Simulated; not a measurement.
# K on the Ti site in K₂TiF₆: how the atoms around it move

K on the Ti site in K₂TiF₆, a crystal with space group P3̄m1: charge state −3, in a supercell of 54 atoms. The atoms were relaxed with r²SCAN.

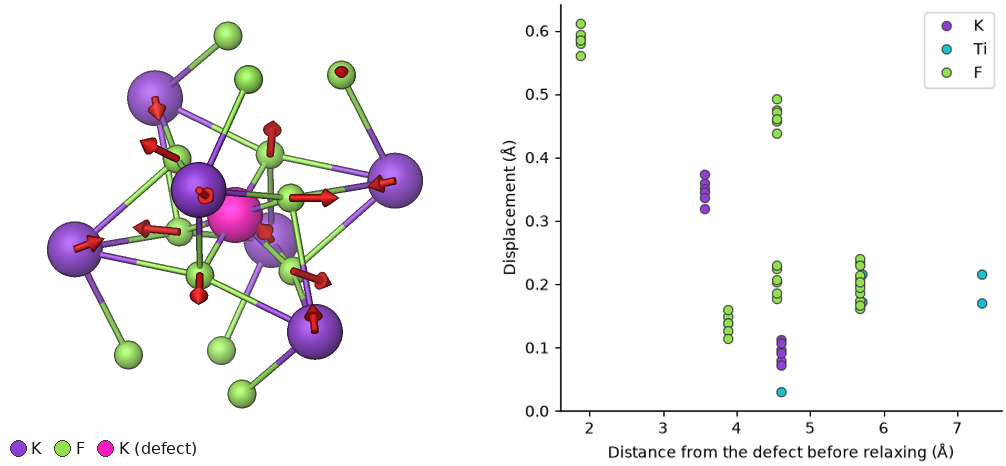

Left: the surroundings of the defect before relaxing, with arrows 2 times as long as the displacements. Right: how far each other atom moves.

The nearest neighbours of the K atom are six F. Their distance from it grows from 1.87 to 2.42 Å on average. The largest displacement of another atom is 0.61 Å; beyond 4.6 Å, half the shortest distance between a defect and its periodic image, no atom moves by more than 0.25 Å.

The run (relaxation of atoms, r2SCAN, K13Ti5F36, 54 atoms, charge -3, k-mesh 1×1×1, cutoff 500 eV) took 3.7 min on 4 threads of Arm Neoverse V1, shared host.
